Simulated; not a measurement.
# PS2 (doublet): inputs that go wrong at distance S1–P2 = 1.911 Å

2 inputs are run for PS2 (doublet) as typed; the log has to tell whether the result can be used and what must change.

The runs use an electronic-structure code, Gaussian basis; the settings change from run to run.

40 further runs of the same task are left out: 4 for a known fault of the program, 30 that didn't finish, 6 set aside as unsound or not needed.

## (1) The system

The geometry derives from a PBE0/def2-TZVP stationary point (not a proven minimum). One bond is set to the value named and the two fragments are kept rigid.

3 atoms, charge 0, spin multiplicity 2.

Atoms are counted from 1 here; the program's logs count them from 0.

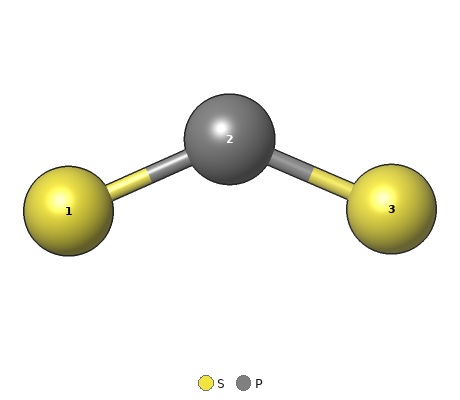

The structure; sulfur yellow, phosphorus grey; atoms are numbered from 1 in the order of the file.

## (2) Try 1

The input, in.yaml:

```yaml
crystal:
  periodic: [false, false, false]
  atoms:
    - {symbol: S, position_ang: [0.000000, -0.250020, 1.750402]}
    - {symbol: P, position_ang: [0.000000, 0.517658, 0.000000]}
    - {symbol: S, position_ang: [0.000000, -0.250020, -1.750402]}
basis:
  gaussian: {orbitals: "6-31G*"}
magnetization: {spin_polarized: false, initial_magnetization: 1}
correlation: {active_space: {window: {electrons: 3, orbitals: 3}, states: [{multiplicity: 2, irrep: 12, weights: [1]}]}}
accuracy: high
scf: {lower_state_search: light}
```

Run with:

```bash
> dft run in.yaml --threads 1 --pin off --events-out ev --progress --plain --max-ram 2393MiB
```

Output:

```text
Functional definition: HF
  name "HF"
  cite "Fock, Z. Phys. 61, 126 (1930) doi:10.1007/BF01340294"
  parent pbe
  exchange = exact_x
  correlation = 0
the irreps are read with x along [1.000, 0.000, 0.000], y along [0.000, 0.000, 1.000] and z along [-0.000, -1.000, -0.000] of the geometry given
999 factors; integrals over basis functions are off by at most 4.1e-9 eV
mean field evaluation 1: about -30903.3159 eV, gradient 1.8e1 eV
mean field evaluation 2: about -30903.3592 eV, gradient 1.8e1 eV
mean field evaluation 4: about -30904.5780 eV, gradient 1.9e0 eV
mean field evaluation 8: about -30904.6081 eV, gradient 3.0e-1 eV
mean field evaluation 16: about -30904.6101 eV, gradient 1.4e-8 eV
mean field evaluation 32: about -30904.5887 eV, gradient 4.2e-1 eV
mean field -30904.61012611 eV, -1135.7234742376 hartree, gradient 1.6e-8 eV, S^2 0.750000; 2 other end points of the search recorded, 0 dependent functions left out
reference -30904.61012611 eV, -1135.7234742376 hartree; 24, 23 occupied and 33, 34 virtual orbitals, 999 factors
Error: the irrep 12 is not accepted for these orbitals, which take A1, B1, B2, A2, or 1 to 4
```

Wall time 1.6 s (1 thread of Arm Neoverse V1, shared host).

Diagnosis: The run stopped with an error. The symmetry label isn't in the molecule's group. Fix: name an irrep that the log lists.

## (3) Try 2

The input, in.yaml:

```yaml
crystal:
  periodic: [false, false, false]
  atoms:
    - {symbol: S, position_ang: [0.000000, -0.250020, 1.750402]}
    - {symbol: P, position_ang: [0.000000, 0.517658, 0.000000]}
    - {symbol: S, position_ang: [0.000000, -0.250020, -1.750402]}
basis:
  gaussian: {orbitals: def2-TZVPP}
magnetization: {spin_polarized: false, initial_magnetization: 1}
correlation: {method: ccsdtq, electrons: all}
accuracy: high
```

The command is unchanged.

Output:

```text
Functional definition: HF
  name "HF"
  cite "Fock, Z. Phys. 61, 126 (1930) doi:10.1007/BF01340294"
  parent pbe
  exchange = exact_x
  correlation = 0
1842 factors; integrals over basis functions are off by at most 3.1e-9 eV
mean field evaluation 1: about -30905.9415 eV, gradient 1.7e1 eV
mean field evaluation 2: about -30906.1868 eV, gradient 1.8e1 eV
mean field evaluation 4: about -30907.3386 eV, gradient 2.1e0 eV
mean field evaluation 8: about -30907.3903 eV, gradient 4.5e-1 eV
mean field evaluation 16: about -30907.3950 eV, gradient 1.3e-6 eV
mean field evaluation 32: about -30905.4618 eV, gradient 2.0e-2 eV
mean field evaluation 64: about -30905.4618 eV, gradient 2.4e-2 eV
mean field evaluation 96: about -30905.5801 eV, gradient 3.5e-2 eV
mean field evaluation 128: about -30905.5795 eV, gradient 2.2e-1 eV
mean field evaluation 160: about -30905.0813 eV, gradient 1.4e-2 eV
mean field evaluation 192: about -30905.5646 eV, gradient 1.3e0 eV
mean field evaluation 224: about -30903.2074 eV, gradient 1.4e-1 eV
mean field evaluation 256: about -30905.1313 eV, gradient 1.6e0 eV
mean field -30907.39501013 eV, -1135.8258168376 hartree, gradient 3.0e-8 eV, S^2 0.750000; 5 other end points of the search recorded, 0 dependent functions left out
mean field evaluation 288: about -30907.6086 eV, gradient 1.2e-1 eV
Error: with the amplitudes of the determinants from which it chooses its reference, the run needs 3.57 GiB of memory, and 2.33 GiB are given
refused for memory
```

Run time: 43 s. Hardware: 1 thread of Arm Neoverse V1, shared host; peak memory 0.44 GiB.

Diagnosis: The run was refused for memory. The method is too large for the memory allowed. Cure: freeze cores, shrink the basis or take a lower level.

## (4) How the runs ended

| try | level | ended | cause | time |
| --- | --- | --- | --- | --- |
| 1 | CASSCF(3,3)/6-31G* | stopped by an error | the symmetry label isn't in the molecule's group | 1.6 s |
| 2 | CCSDTQ on ROHF/def2-TZVPP | out of memory | the method is too large for the memory allowed | 43 s |

1 stopped by an error, 1 out of memory.
